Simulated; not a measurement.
# Which axis? Three views of Eu₅Sb₃

Eu₅Sb₃, hexagonal, space group P6₃/mcm (No. 193), with a = 9.246 Å and c = 6.746 Å. This is the relaxed structure, by PBEsol.

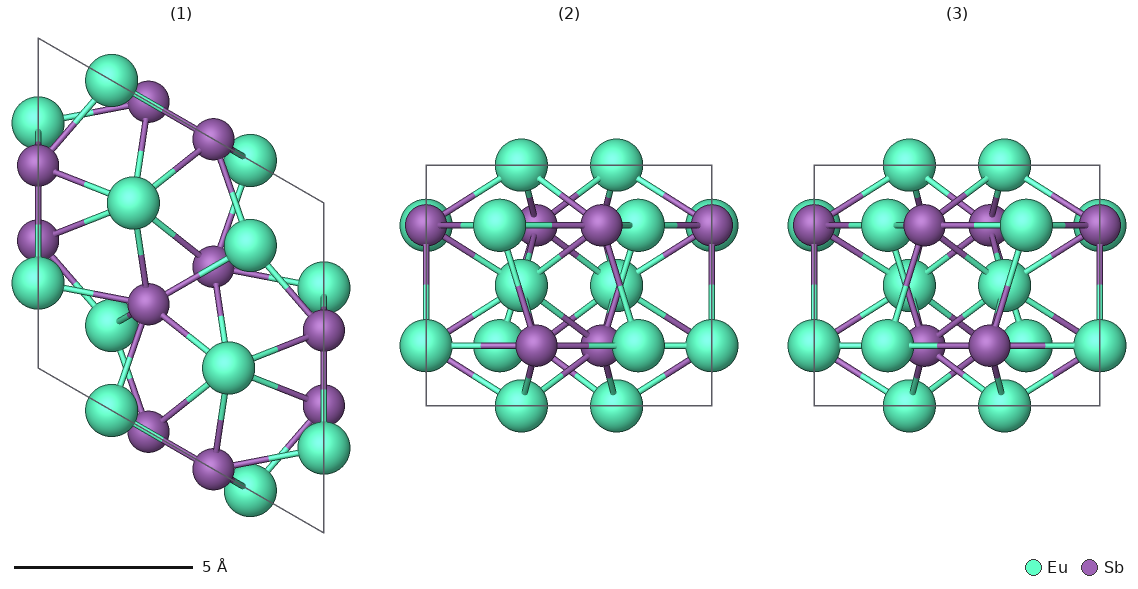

**Which panel looks down c?** Panel (1). Down c the outline of a hexagonal cell is a rhombus with angles of 60° and 120°, 9.25 Å on a side. The other two show rectangles of 8.01 by 6.75 Å, since a and b make an angle of 120° and so one of them is seen foreshortened.

Atoms that lie behind one another merge in such a view: the 26 balls drawn show at 18 places down a, 18 places down b and 22 places down c.

The structure is taken as given: this run doesn't tell whether it is the form that the compound takes at room conditions.

Run time: 13 min on 4 threads of Arm Neoverse V2, shared host (cell relaxation, PBEsol, spin-polarised, Eu5Sb3, 16 atoms, k-mesh 5×5×6, cutoff 420 eV).
